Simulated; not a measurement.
# Charge states of O_i in Na₂WO₄

An O interstitial, placed in a void with 8 neighbours (O_i) in Na₂WO₄ (Fd3̄m), in a supercell of 56 atoms. The energies are PBEsol results of an electronic-structure code. Formation energies are given with chemical potentials of the pure elements. For O this is the O-rich limit, where the defect costs the least; other conditions shift all charge states alike. Each straight piece belongs to one charge state, whose charge is the slope; dots mark the transition levels.

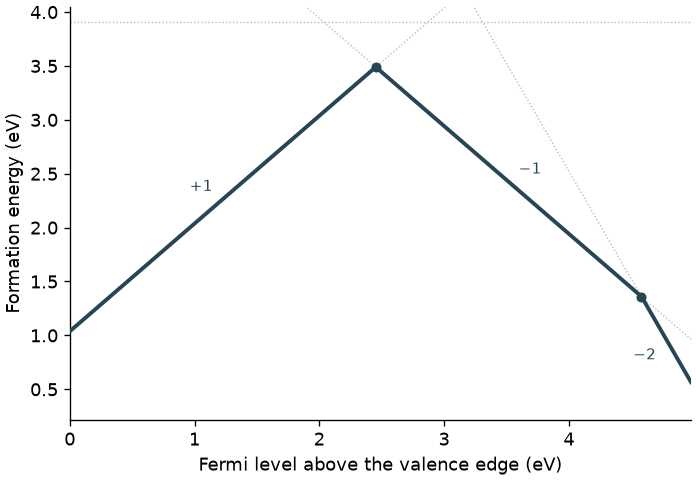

From the valence edge to the conduction edge the lowest charge state goes +1 → −1 → −2. The transition levels are ε(+1/−1) = 2.45 eV and ε(−1/−2) = 4.58 eV above the valence edge. 0 is never the lowest state: the defect goes from +1 straight to −1, which is called negative-U behaviour.

Charge states from +1 to −2 were run. Only this site was run; in some charge states another one may be lower. The corrections for finite cell size reach 0.95 eV. The gap of 4.98 eV is that of PBEsol, which is as a rule too small; with a hybrid functional levels can move by an eV or more too.

Values given without a source come from calculations.

Measured cost of this study's runs, whether or not they are used above, all on 4 threads of Arm Neoverse V2, shared host:

| run | level | formula | atoms | charge | k-mesh | cutoff | runs | wall time |
| --- | --- | --- | --- | --- | --- | --- | --- | --- |
| relaxation of atoms | PBEsol | Na16W8O33 | 57 | -2 | 1×1×1 | 420 eV | 1 | 62 s |
| relaxation of atoms | PBEsol, spin-polarised | Na16W8O33 | 57 | -2 to +1 | 1×1×1 | 420 eV | 4 | 2.2 to 11 min each |
| relaxation of atoms | PBEsol | Na2WO4 | 56 | 0 | 1×1×1 | 420 eV | 1 | 10 s |
| SCF and bands | PBEsol | Na2WO4 | 14 | 0 | 5×5×5 | 420 eV | 2 | 5.1 to 5.5 s each |
| SCF, from a saved state | PBEsol | Na16W8O33 | 57 | -2 | 2×2×2 | 420 eV | 1 | 51 s |
| SCF, from a saved state | PBEsol, spin-polarised | Na16W8O33 | 57 | 0 | 2×2×2 | 420 eV | 4 | 2.7 to 7.2 min each |
| SCF and fields at the nuclei, from a saved state | PBEsol, spin-polarised | Na16W8O33 | 57 | -2 to +1 | 2×2×2 | 420 eV | 4 | 89 s to 2 min each |
| SCF | PBEsol | Na2WO4 | 56 | 0 | 2×2×2 | 420 eV | 1 | 8.8 s |
| place-levels (post-processing) | PBEsol | Na16W8O33 | 57 | 0 | – | – | 1 | 0.54 s |

Each time is that of one step. Some steps read the files of earlier runs, which need not all be listed here.
